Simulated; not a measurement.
# SiS2: a relaxation, part 2 of 2

Aim: relax the cell and atoms of SiS2.

DFT PBE+D3(BJ), scalar-relativistic, plane waves, PAW. Earlier steps stand in the parts before.

## 3. Relaxing cell and atoms

Contents of input.yaml:

```yaml
crystal:
  lattice:
    - [-2.825, 4.785, 2.77]
    - [2.825, -4.785, 2.77]
    - [2.825, 4.785, -2.77]
  atoms:
    - { symbol: Si, position: [0.75, 0.75, 0.0] }
    - { symbol: Si, position: [0.25, 0.25, 0.0] }
    - { symbol: S, position: [0.883, 0.783, 0.666] }
    - { symbol: S, position: [0.117, 0.217, 0.334] }
    - { symbol: S, position: [0.383, 0.717, 0.1] }
    - { symbol: S, position: [0.617, 0.283, 0.9] }
basis:
  ecutwfc: 420
kpoints:
  mp_grid: { grid: [6, 6, 6] }
hamiltonian:
  xc: pbe
  dispersion: d3bj
scf:
  occupations: { method: gaussian, width: 0.02 }
output:
  forces: true
  stress: true
  eigenvalues: true
  write_density: true
  write_potential: true
  elf: true
  volumetric_format: npy
relax:
  adjacent_minimum: "off"
  f_tol: 0.005
  max_steps: 80
  cell: { stress_tol: 0.05 }
```

Run with:

```sh
$ dft run input.yaml --threads 4 --pin off --max-ram 9216MiB --backend cpu --events-out ev --progress --plain --runs-dir out
```

Standard output:

```text
Warning: RAYON_NUM_THREADS=4 ignored (pool sized by the plan → 4); use --threads N
Engine: dft, aarch64-unknown-linux-gnu
Pseudopotentials: kind: paw
Pseudopotential: Si, paw, valence charge 4, recommended cutoff 420 eV (normal), Si.paw
Pseudopotential: S, paw, valence charge 6, recommended cutoff 420 eV (normal), S.paw
Functional definition: PBE
  parameter kappa = 0.804
  parameter beta = 0.06672455060314922
  exchange = pbe_x(kappa = kappa, mu = beta*pi^2/3)
  correlation = pbe_c(beta = beta)
Crystal: 6 atoms, lattice volume = 149.775 Å³
Basis set: ecut = 420 eV, 2959 PW (Γ), exchange–correlation on 90×90×90 points (8 copies of the dense FFT grid, shifted against one another)
Bands: 22, of which v1, the nominal top of the filled ones, is band 16 counted from 1 (15 counted from 0)
Symmetry: 8 space group operations
Space group: Ibam (ITA 72), of the structure as read, at distance tolerance 5.3e-5 Å
k-points: 46 of 216
Non-local potential: Si, projectors of the file, l = 0: 2, l = 1: 2, l = 2: 2
Non-local potential: S, projectors of the file, l = 0: 2, l = 1: 2, l = 2: 2
PAW form: soft (Blöchl's): semilocal exchange-correlation on the pseudo side does not see the compensation charge
PAW one-centre angular grid: Si, 110 points (default); XC on 64 Gauss nodes
PAW one-centre angular grid: S, 110 points (default); XC on 64 Gauss nodes
Initial density: superposition of atomic densities (neutral atoms: chi_scale 0, normalization atom), corrected by the library's trained network
Initial wavefunctions: pseudopotential atomic-orbital guess
Functional: x = pbe(κ = 0.804, μ = 0.2195149727645171), c = pbe(β = 0.06672455060314922)
SCF iter   1: F=—  HF=-4885.198919 eV  |F-HF|=—  |Δ(HF+E_count)|=         —  Δρ=1.09e-3  dr2=8.95e-4  ethr=1.77e-3  ⟨swp⟩=8.2  Hψ=6538  notcnv=0  defer=1
preconditioner: auto → Resta (q_TF=auto, 2.109 Å⁻¹)  ε∞=3.9  [insulator: Δε(μ)=2.636 eV  Ē_g=10.046 eV  σ=0.020 eV  W_gap=1.00  n_scr=22 (ndim 8)  ℏωp=17.2 eV  f_vac=0.010  D(μ)=0.00/eV (n_scr^D=0)  ε∞_Penn≈3.9]
SCF iter   2: F=—  HF=-4885.196533 eV  |F-HF|=—  |Δ(HF+E_count)|=   2.39e-3  Δρ=6.05e-4  dr2=2.97e-4  ethr=2.80e-6  ⟨swp⟩=2.1  Hψ=2218  notcnv=0  defer=64
SCF iter   3: F=—  HF=-4885.197375 eV  |F-HF|=—  |Δ(HF+E_count)|=   8.42e-4  Δρ=1.75e-4  dr2=9.63e-5  ethr=9.29e-7  ⟨swp⟩=2.3  Hψ=1699  notcnv=0  defer=64
SCF iter   4: F=—  HF=-4885.197431 eV  |F-HF|=—  |Δ(HF+E_count)|=   5.64e-5  Δρ=7.16e-5  dr2=1.24e-5  ethr=3.01e-7  ⟨swp⟩=2.5  Hψ=1461  notcnv=0  defer=64
SCF iter   5: F=—  HF=-4885.197441 eV  |F-HF|=—  |Δ(HF+E_count)|=   9.33e-6  Δρ=1.05e-5  dr2=2.46e-7  ethr=3.87e-8  ⟨swp⟩=2.0  Hψ=1477  notcnv=0  defer=64
SCF iter   6: F=-4885.197441 eV  HF=-4885.197441 eV  |F-HF|=1.39e-8  |Δ(HF+E_count)|=   6.13e-7  Δρ=2.97e-6  dr2=1.81e-8  ethr=3.13e-10  ⟨swp⟩=13.8  Hψ=7982  notcnv=0
SCF 1 converged in 6 iterations: F = -4885.197441 eV  dr2 = 1.81e-8
relax step   1: F+E_penalty+E_count = -4885.19744132 eV  Δ(F+E_penalty+E_count) = +0.000e0 eV  max|allowed force component| = 4.196e-1 eV/Å  Δτ_max = 0.0000 Å  P = -1.958 GPa  Ω = 149.775 Å³  (6 SCF iters, dr2 threshold 1.00e-7 eV, accepted)
Crystal: 6 atoms, lattice volume = 145.902 Å³
Basis set: ecut = 420 eV, 2863 PW (Γ), exchange–correlation on 90×90×90 points (8 copies of the dense FFT grid, shifted against one another)
Initial density: handed on by an earlier stage of this run
Initial wavefunctions: those handed on with the density
iter 1 solved again at ethr=2.77e-5 eV; its pass at ethr=3.10e-3 eV (dr2=8.85e-3 eV) is discarded
SCF iter   1: F=—  HF=-4885.237852 eV  |F-HF|=—  |Δ(HF+E_count)|=         —  Δρ=2.47e-3  dr2=9.47e-3  ethr=2.77e-5  ⟨swp⟩=2.8  Hψ=7320  notcnv=0
preconditioner: auto → Resta (q_TF=auto, 2.119 Å⁻¹)  ε∞=3.9  [insulator: Δε(μ)=2.693 eV  Ē_g=10.154 eV  σ=0.020 eV  W_gap=1.00  n_scr=22 (ndim 8)  ℏωp=17.4 eV  f_vac=0.001  D(μ)=0.00/eV (n_scr^D=0)  ε∞_Penn≈3.9]
SCF iter   2: F=—  HF=-4885.235810 eV  |F-HF|=—  |Δ(HF+E_count)|=   2.04e-3  Δρ=1.29e-3  dr2=2.24e-3  ethr=2.77e-5  ⟨swp⟩=2.2  Hψ=1497  notcnv=0
SCF iter   3: F=—  HF=-4885.235448 eV  |F-HF|=—  |Δ(HF+E_count)|=   3.62e-4  Δρ=2.10e-4  dr2=6.69e-5  ethr=7.00e-6  ⟨swp⟩=2.4  Hψ=1789  notcnv=0
SCF iter   4: F=—  HF=-4885.235538 eV  |F-HF|=—  |Δ(HF+E_count)|=   9.02e-5  Δρ=5.78e-5  dr2=5.78e-6  ethr=2.09e-7  ⟨swp⟩=2.9  Hψ=1858  notcnv=0
SCF iter   5: F=-4885.235546 eV  HF=-4885.235545 eV  |F-HF|=5.26e-7  |Δ(HF+E_count)|=   6.87e-6  Δρ=1.45e-5  dr2=3.27e-7  ethr=1.87e-9  ⟨swp⟩=12.5  Hψ=8598  notcnv=0
SCF 2 converged in 5 iterations: F = -4885.235546 eV  dr2 = 3.27e-7
relax step   2: F+E_penalty+E_count = -4885.23554565 eV  Δ(F+E_penalty+E_count) = -3.810e-2 eV  max|allowed force component| = 6.022e-2 eV/Å  Δτ_max = 0.0315 Å  P = -0.640 GPa  Ω = 145.902 Å³  energy of the carried Pulay correction = +2.099e-4 eV  (5 SCF iters, dr2 threshold 6.00e-7 eV, accepted)
Crystal: 6 atoms, lattice volume = 142.520 Å³
Basis set: ecut = 420 eV, 2791 PW (Γ), exchange–correlation on 90×90×90 points (8 copies of the dense FFT grid, shifted against one another)
iter 1 solved again at ethr=1.15e-5 eV; its pass at ethr=3.10e-3 eV (dr2=3.67e-3 eV) is discarded
SCF iter   1: F=—  HF=-4885.241257 eV  |F-HF|=—  |Δ(HF+E_count)|=         —  Δρ=1.42e-3  dr2=3.59e-3  ethr=1.15e-5  ⟨swp⟩=2.4  Hψ=6574  notcnv=0
preconditioner: auto → Resta (q_TF=auto, 2.127 Å⁻¹)  ε∞=4.0  [insulator: Δε(μ)=2.662 eV  Ē_g=10.203 eV  σ=0.020 eV  W_gap=1.00  n_scr=22 (ndim 8)  ℏωp=17.6 eV  f_vac=0.000  D(μ)=0.00/eV (n_scr^D=0)  ε∞_Penn≈4.0]
SCF iter   2: F=—  HF=-4885.240368 eV  |F-HF|=—  |Δ(HF+E_count)|=   8.88e-4  Δρ=7.12e-4  dr2=8.14e-4  ethr=1.12e-5  ⟨swp⟩=2.0  Hψ=1522  notcnv=0
SCF iter   3: F=—  HF=-4885.240225 eV  |F-HF|=—  |Δ(HF+E_count)|=   1.44e-4  Δρ=1.27e-4  dr2=2.81e-5  ethr=2.54e-6  ⟨swp⟩=2.3  Hψ=1606  notcnv=0
SCF iter   4: F=—  HF=-4885.240298 eV  |F-HF|=—  |Δ(HF+E_count)|=   7.33e-5  Δρ=3.72e-5  dr2=2.97e-6  ethr=8.77e-8  ⟨swp⟩=2.3  Hψ=1677  notcnv=0
SCF iter   5: F=-4885.240301 eV  HF=-4885.240301 eV  |F-HF|=3.35e-7  |Δ(HF+E_count)|=   2.76e-6  Δρ=1.06e-5  dr2=1.69e-7  ethr=1.87e-9  ⟨swp⟩=12.1  Hψ=8372  notcnv=0
SCF 3 converged in 5 iterations: F = -4885.240301 eV  dr2 = 1.69e-7
relax step   3: F+E_penalty+E_count = -4885.24030102 eV  Δ(F+E_penalty+E_count) = -4.755e-3 eV  max|allowed force component| = 7.588e-3 eV/Å  Δτ_max = 0.0163 Å  P = +0.021 GPa  Ω = 142.520 Å³  energy of the carried Pulay correction = +3.978e-4 eV  (5 SCF iters, dr2 threshold 6.00e-7 eV, accepted)
[... 9 lines left out ...]
relax step   4: F+E_penalty+E_count = -4885.24063591 eV  Δ(F+E_penalty+E_count) = -3.349e-4 eV  max|allowed force component| = 4.385e-3 eV/Å  Δτ_max = 0.0063 Å  P = +0.015 GPa  Ω = 142.898 Å³  energy of the carried Pulay correction = +3.766e-4 eV  (5 SCF iters, dr2 threshold 1.79e-8 eV, accepted)
[... 9 lines left out ...]
relax step   5: F+E_penalty+E_count = -4885.24095841 eV  Δ(F+E_penalty+E_count) = -3.225e-4 eV  max|allowed force component| = 2.967e-3 eV/Å  Δτ_max = 0.0005 Å  P = +0.001 GPa  Ω = 143.021 Å³  energy of the carried Pulay correction = +3.697e-4 eV  (5 SCF iters, dr2 threshold 1.46e-8 eV, accepted)
[... 12 lines left out ...]
relax step   6: F+E_penalty+E_count = -4885.24166838 eV  Δ(F+E_penalty+E_count) = -7.100e-4 eV  max|allowed force component| = 7.731e-3 eV/Å  Δτ_max = 0.0122 Å  P = +0.018 GPa  Ω = 143.160 Å³  energy of the carried Pulay correction = +3.619e-4 eV  (7 SCF iters, accepted)
[... 10 lines left out ...]
relax step   7: F+E_penalty+E_count = -4885.24172092 eV  Δ(F+E_penalty+E_count) = -5.253e-5 eV  max|allowed force component| = 2.763e-3 eV/Å  Δτ_max = 0.0032 Å  P = +0.007 GPa  Ω = 143.007 Å³  energy of the carried Pulay correction = +3.705e-4 eV  (5 SCF iters, dr2 threshold 3.74e-9 eV, accepted)
Initial wavefunctions: pseudopotential atomic-orbital guess (no wavefunctions were taken with the density)
iter 1 solved again at ethr=1.42e-6 eV; its pass at ethr=3.10e-3 eV (dr2=4.56e-4 eV) is discarded
SCF iter   1: F=—  HF=-4885.241394 eV  |F-HF|=—  |Δ(HF+E_count)|=         —  Δρ=1.68e-5  dr2=3.67e-8  ethr=1.42e-6  ⟨swp⟩=3.3  Hψ=9116  notcnv=0
eigensolver tolerance schedule: the retry pair's looser diagonalisation over-reported the residual by 12436.09 of it (diagonalisation noise at an unbounded share of the residual, at the tolerance the schedule requests for it); recorded, not acted on — ethr = c·dr2/N_el stays at c = 1.0e-1
SCF iter   2: F=—  HF=-4885.241468 eV  |F-HF|=—  |Δ(HF+E_count)|=   7.35e-5  Δρ=8.81e-6  dr2=1.06e-8  ethr=1.15e-10  ⟨swp⟩=3.1  Hψ=2387  notcnv=0
SCF iter   3: F=—  HF=-4885.241468 eV  |F-HF|=—  |Δ(HF+E_count)|=   1.58e-7  Δρ=6.66e-7  dr2=8.48e-10  ethr=3.31e-11  ⟨swp⟩=2.0  Hψ=1748  notcnv=0
SCF iter   4: F=—  HF=-4885.241468 eV  |F-HF|=—  |Δ(HF+E_count)|=  1.09e-11  Δρ=2.50e-7  dr2=1.16e-10  ethr=2.65e-12  ⟨swp⟩=2.2  Hψ=1700  notcnv=0
SCF iter   5: F=-4885.241468 eV  HF=-4885.241468 eV  |F-HF|=8.19e-12  |Δ(HF+E_count)|=  2.82e-11  Δρ=6.84e-8  dr2=1.08e-11  ethr=1.00e-12  ⟨swp⟩=6.7  Hψ=4840  notcnv=0
SCF 8 converged in 5 iterations: F = -4885.241468 eV  dr2 = 1.08e-11
relax step   8: F+E_penalty+E_count = -4885.24146792 eV  Δ(F+E_penalty+E_count) = +2.530e-4 eV  max|allowed force component| = 2.805e-3 eV/Å  Δτ_max = 0.0000 Å  P = +0.004 GPa  Ω = 143.007 Å³  stress off target by 1.03e-2 GPa  SCF on the basis re-selected at this cell (its energy is not comparable with the rows above)  (5 SCF iters)
basis re-selected at this cell: Δ(F+E_penalty+E_count) = +2.530e-4 eV, ΔP = -0.003 GPa vs the last step (what re-selecting the basis moved, of the pressure what is left beyond the Pulay correction that the steps carried, after the strain that the cell walked since its last selection, with what the two solves' SCF thresholds leave and, on support functions, any second-order correction that the steps lacked; it is no measure of the basis error at this ecutwfc). This SCF's stress stands 1.03e-2 GPa from its target on what of the cell is left free (relax.cell.stress_tol is 5.00e-2 GPa) and its largest allowed force component is 2.81e-3 eV/Å (relax.f_tol is 5.00e-3 eV/Å): within both
SCF converged after 5 iterations
Free energy (F): -4885.241468 eV
Harris-Foulkes:  -4885.241468 eV  (|F-HF|=8.19e-12)
Internal energy: -4885.241468 eV  (E = F + TS)
E sigma→0 (E₀):  -4885.241468 eV
Fermi energy:    4.600722 eV
--- Per-component energies (eV) ---
  E_band       = -72.364235
  E_kinetic    = 513.904487
  E_local      = -796.115117  (includes V_loc(G=0)·N_el)
  E_nonlocal   = 163.982863
  E_hartree    = 257.856264
  E_xc         = -500.202115
  E_vxc        = -444.893344  (∫ρ·V_xc dr)
  E_paw        = -3426.847652  (= ΣΔE_a)
  E_vpaw       = -24.955628  (= ΣTr[D̂ρ^β])
  E_aug_tail   = 0.000018  (compensation charges beyond the density's cutoff)
  E_ewald      = -1096.343882
  E_disp       = -1.476334  (pairwise vdW)
  E_smearing   = -0.000000  (= −TS)
  E_closure    = -0.000000  (closes the sum)
  Σ components = -4885.241468   (vs F -4885.241468, Δ=0.00e0)
--- Forces (eV/Å), atoms counted from 1 ---
  atom   1  Si    -0.00000000     0.00000000     0.00000000
  atom   2  Si     0.00000000     0.00000000     0.00000000
  atom   3  S     -0.00280530    -0.00177241     0.00000000
  atom   4  S      0.00280530     0.00177241     0.00000000
  atom   5  S      0.00280530    -0.00177241     0.00000000
  atom   6  S     -0.00280530     0.00177241     0.00000000
  max |Σ_I F_I| component: 6.51e-19 eV/Å
--- Stress (GPa, compression-positive) ---
        0.001018       0.000000       0.000000
        0.000000       0.001427       0.000000
        0.000000       0.000000       0.010333
  P = ⅓ Tr σ = 0.0043 GPa (0.043 kbar)
--- Band table (eV; the first three rows and the last of 46) ---
  k-point 0: bands = ["-11.3919", "-9.2502", "-8.7139", "-8.5640", "-4.2744", "-2.7989", "-1.5197", "-0.7476", "-0.4918", "0.3468", "0.3587", "1.1855", "1.6706", "2.5450", "2.5946", "2.6335", "6.6407", "7.0602", "7.2261", "8.7449", "9.2269", "9.4841"]
  k-point 1: bands = ["-11.3526", "-9.2544", "-8.7603", "-8.6078", "-4.2787", "-2.6973", "-1.5567", "-0.6803", "-0.5188", "0.2949", "0.4377", "1.4056", "1.6036", "2.1113", "2.5020", "2.8587", "6.9179", "7.1751", "7.5720", "8.4938", "8.9554", "9.2180"]
  k-point 2: bands = ["-11.2682", "-9.2593", "-8.8822", "-8.6752", "-4.2865", "-2.4809", "-1.5837", "-0.7024", "-0.3863", "0.1790", "0.7390", "1.3083", "1.4413", "1.7856", "2.4052", "3.1414", "7.2504", "7.6463", "8.0492", "8.0743", "8.5477", "9.1801"]
  k-point 45: bands = ["-11.2018", "-9.3028", "-8.9780", "-8.7278", "-4.4419", "-2.2893", "-1.1460", "-0.2689", "-0.1644", "0.8563", "0.9840", "1.1660", "1.1847", "1.3294", "1.8804", "2.9424", "5.9240", "7.0218", "7.3194", "8.1909", "8.3942", "8.9416"]
--- Relaxed structure (7 steps of the walk, 7 accepted, 1 SCFs on fresh bases) ---
  F+E_penalty+E_count = -4885.24146792 eV   max|allowed force component| = 2.805e-3 eV/Å   (the final SCF, on the basis selected at the relaxed cell)
  cell:  # Å, volume = 143.0067 Å³
    - [-2.705691520648082, 4.781621807850114, 2.7633936483442256]
    - [2.705691520648082, -4.781621807850114, 2.7633936483442256]
    - [2.705691520648082, 4.781621807850114, -2.7633936483442256]
  atoms:
    - { symbol: Si, position: [0.7499999999999999, 0.7499999999999999, 4.5316705224054267e-20] }
    - { symbol: Si, position: [0.24999999999999994, 0.24999999999999994, 4.531670522405464e-20] }
    - { symbol: S, position: [0.8806705754388753, 0.7833017292575127, 0.6639723046963883] }
    - { symbol: S, position: [0.11932942456112446, 0.21669827074248718, 0.33602769530361165] }
    - { symbol: S, position: [0.3806705754388754, 0.7166982707424869, 0.09736884618136274] }
    - { symbol: S, position: [0.6193294245611244, 0.28330172925751285, 0.9026311538186372] }
```

Run time: 33 s. Hardware: 4 threads of Arm Neoverse N1, shared host; peak memory 0.55 GiB.

The steps of the relaxation:

| step | E - E(step 1) (eV/cell) | largest force component (eV/Å) | pressure (GPa) | volume (Å³) |
| --- | --- | --- | --- | --- |
| 1 | 0.0000 | 0.4196 | -1.96 | 149.78 |
| 2 | -0.0381 | 0.0602 | -0.64 | 145.90 |
| 3 | -0.0429 | 0.0076 | 0.02 | 142.52 |
| 4 | -0.0432 | 0.0044 | 0.01 | 142.90 |
| 5 | -0.0435 | 0.0030 | 0.00 | 143.02 |
| 6 | -0.0442 | 0.0077 | 0.02 | 143.16 |
| 7 | -0.0443 | 0.0028 | 0.01 | 143.01 |
| 8 | -0.0440 | 0.0028 | 0.00 | 143.01 |

Step 1 is the start. Step 8 repeats the geometry before it on a plane-wave basis chosen anew for that cell, so its energy need not be comparable with the rows above.

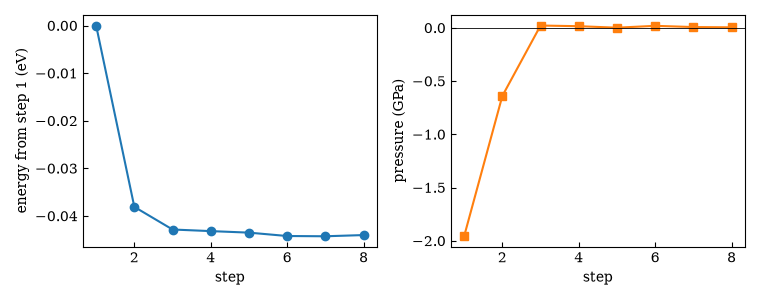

Energy and pressure along the relaxation.

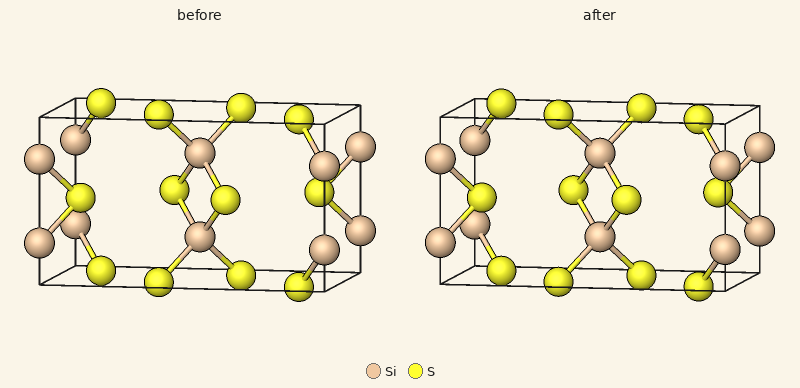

The structure before (left) and after (right) the relaxation, drawn at the same scale.

Lengths and angles in the start's conventional setting:

|  | before | after | change |
| --- | --- | --- | --- |
| a (Å) | 5.650 | 5.411 | -4.2 % |
| b (Å) | 9.570 | 9.563 | -0.1 % |
| c (Å) | 5.540 | 5.527 | -0.2 % |
| volume (Å³/atom) | 24.96 | 23.83 | -4.5 % |
| shortest distance (Å) | 2.162 | 2.142 | -1.0 % |
| space group (0.01 Å) | Ibam | Ibam | same |

Forces and stress were held to the start's 8 operations: a distortion of lower symmetry was not tested.

Axes a, b and c in the maps are those of this run's conventional cell (a, b, c = 5.411, 9.563, 5.527 Å).

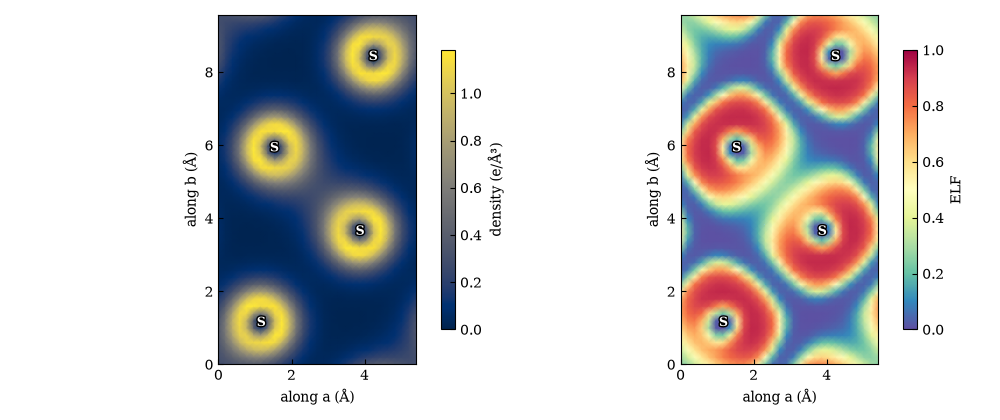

Density (left) and ELF (right) in a lattice plane of the grid's cell (edges 5.41 and 9.56 Å, at 0.000 of the third edge), which holds S. Only atoms in the plane are labelled. Both are smooth fields of the valence electrons: close to the nuclei they are not physical.

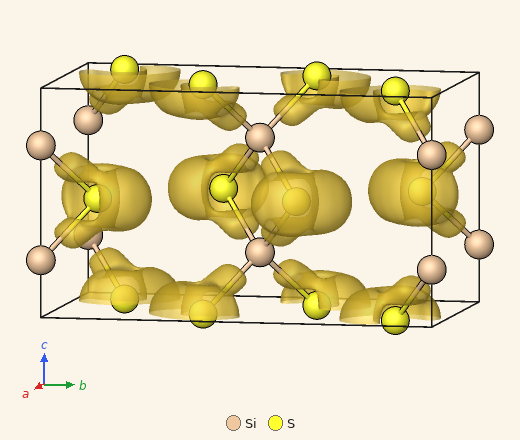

Surface of ELF = 0.83, drawn in one cell.

Maxima of ELF outside the ion cores: 0.93 beside S, off the lines to its neighbours, 0.8 Å from S; 0.89 on the Si–S line, 1.0 Å from Si.

## 4. Variant: accuracy high, ecutwfc left out

Contents of input.yaml:

```yaml
crystal:
  lattice:
    - [-2.7056915206, 4.7816218079, 2.7633936483]
    - [2.7056915206, -4.7816218079, 2.7633936483]
    - [2.7056915206, 4.7816218079, -2.7633936483]
  atoms:
    - { symbol: Si, position: [0.75, 0.75, 0.0] }
    - { symbol: Si, position: [0.25, 0.25, 0.0] }
    - { symbol: S, position: [0.8806705754, 0.7833017293, 0.6639723047] }
    - { symbol: S, position: [0.1193294246, 0.2166982707, 0.3360276953] }
    - { symbol: S, position: [0.3806705754, 0.7166982707, 0.0973688462] }
    - { symbol: S, position: [0.6193294246, 0.2833017293, 0.9026311538] }
kpoints:
  mp_grid: { grid: [6, 6, 6] }
hamiltonian:
  xc: pbe
  dispersion: d3bj
scf:
  occupations: { method: gaussian, width: 0.02 }
output:
  forces: true
  eigenvalues: true
  stress: true
accuracy: high
```

Run with:

```sh
$ dft run input.yaml --threads 4 --pin off --max-ram 9216MiB --backend cpu --events-out ev --progress --plain --runs-dir out
```

Standard output (excerpt; [...] marks lines left out):

```text
Warning: RAYON_NUM_THREADS=4 ignored (pool sized by the plan → 4); use --threads N
[...]
Pseudopotentials: kind: paw
Pseudopotential: Si, paw, valence charge 4, recommended cutoff 420 eV (normal), Si.paw
Pseudopotential: S, paw, valence charge 6, recommended cutoff 420 eV (normal), S.paw
Functional definition: PBE
[...]
Crystal: 6 atoms, lattice volume = 143.007 Å³
Basis set: ecut = 420 eV, 2771 PW (Γ), exchange–correlation on 96×96×96 points (8 copies of the dense FFT grid, shifted against one another)
Bands: 22, of which v1, the nominal top of the filled ones, is band 16 counted from 1 (15 counted from 0)
Symmetry: 8 space group operations
Space group: Ibam (ITA 72), of the structure as read, at distance tolerance 5.2e-5 Å
k-points: 46 of 216
[...]
SCF iter   1: F=—  HF=-4885.244011 eV  |F-HF|=—  |Δ(HF+E_count)|=         —  Δρ=1.19e-3  dr2=1.27e-3  ethr=1.77e-3  ⟨swp⟩=8.4  Hψ=6574  notcnv=0
[...]
SCF converged after 8 iterations
Free energy (F): -4885.241468 eV
[...]
E sigma→0 (E₀):  -4885.241468 eV
Fermi energy:    4.600723 eV
[...]
--- Forces (eV/Å), atoms counted from 1 ---
  atom   1  Si     0.00000000     0.00000000     0.00000000
  atom   2  Si     0.00000000     0.00000000     0.00000000
  atom   3  S     -0.00280455    -0.00177191     0.00000000
  atom   4  S      0.00280455     0.00177191     0.00000000
  atom   5  S      0.00280455    -0.00177191     0.00000000
  atom   6  S     -0.00280455     0.00177191     0.00000000
[...]
--- Stress (GPa, compression-positive) ---
        0.001014       0.000000       0.000000
        0.000000       0.001427       0.000000
        0.000000       0.000000       0.010328
  P = ⅓ Tr σ = 0.0043 GPa (0.043 kbar)
--- Band table (eV; the first three rows and the last of 46) ---
  k-point 0: bands = ["-11.3919", "-9.2502", "-8.7139", "-8.5640", "-4.2744", "-2.7989", "-1.5197", "-0.7476", "-0.4918", "0.3468", "0.3587", "1.1855", "1.6706", "2.5450", "2.5946", "2.6335", "6.6407", "7.0602", "7.2261", "8.7449", "9.2269"]
[...]
```

Run time: 4.2 s. Hardware: 4 threads of Arm Neoverse N1, shared host; peak memory 0.52 GiB.

| run | ending | energy change | pressure (GPa) | gap (eV) | force (eV/Å) | cycles | time |
| --- | --- | --- | --- | --- | --- | --- | --- |
| step 3 | converged | 0 | 0.0 | 2.65 | 0.00 | - | 33 s |
| variant | converged | 0.0 meV/atom | 0.0 | 2.65 | 0.00 | 8 | 4.2 s |

The changed input (accuracy level) leaves the energy the same to the digits printed.

## 5. Outcome

What follows sums up all 2 parts. Changes of volume or cell count from the first structure of part 1.

| quantity | value |
| --- | --- |
| relaxed cell (conventional) | a = 5.411 Å, b = 9.563 Å, c = 5.527 Å, α = 90.00°, β = 90.00°, γ = 90.00° |
| space group (0.01 Å) | Ibam (No. 72) |
| volume | 23.83 Å³/atom |
| gap on the mesh | 2.65 eV |
| step 4, run with accuracy high, ecutwfc left out (against step 3) | 0.0 meV/atom |

The relaxed volume is 4.5 % smaller than at the start. That is more than thermal expansion of the reported cell explains.

These are semilocal Kohn-Sham gaps, which aren't the measured quantity. Such gaps usually fall short of the measured ones.
